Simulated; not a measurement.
BP, space group F-43m: Im ε against photon energy.

Level of theory: DFT, PBE, plane-wave PAW, default files, scalar-relativistic, independent-particle optical response without local fields. Run with response mesh 12×12×12, line width 0.15 eV, cutoff 420 eV, fixed occupations. Excitons and phonon-assisted transitions are missing, and so are local fields; PBE gaps are as a rule too small, which pulls the onset down and ε∞ up.

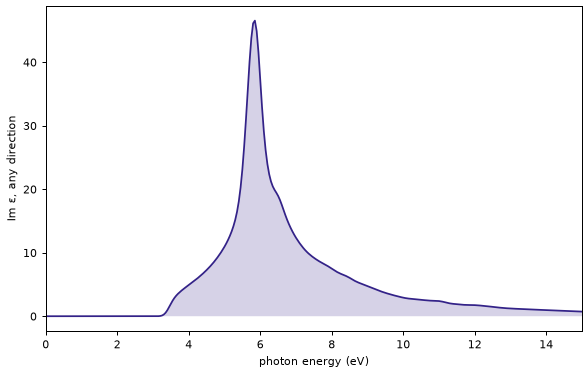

Im ε, any direction, plotted against photon energy.

**Question.** Read off the main features.

The Im ε, any direction has its highest peak at 5.85 eV. It passes 3 % of its top at 3.45 eV. Light drives vertical transitions, so the absorption sets in only above the least direct gap, 3.40 eV, apart from the broadening.

The Im ε, any direction has structure finer than the step of the table below, so its rows give means over 1 eV, whole bins alone (the curve runs from 0 to 15 eV). Peaks (eV: height): 5.8: 46.5.

Im ε, any direction against photon energy; means over each step:

```tsv
photon energy (eV)	Im ε, any direction
2	0
3	0.215
4	4.86
5	12.0
6	31.5
7	13.0
8	7.53
9	4.76
10	3.01
11	2.29
12	1.71
13	1.24
14	0.961
```

Measured cost: 3.7 s on 4 threads of Arm Neoverse V2, shared host (SCF and optical response, PBE, BP, 2 atoms, k-mesh 8×8×8, cutoff 420 eV, dense mesh 12×12×12).

[Logs are printed without paths, hosts, clocks, repeated set-up lines and the standing remarks that a program may print on its own settings, such as how far it seeks lower states.]

[Hosts, paths, dates, database ids (printed as entryN), source tags and the programs' standing remarks are cut or masked in the printed files.]
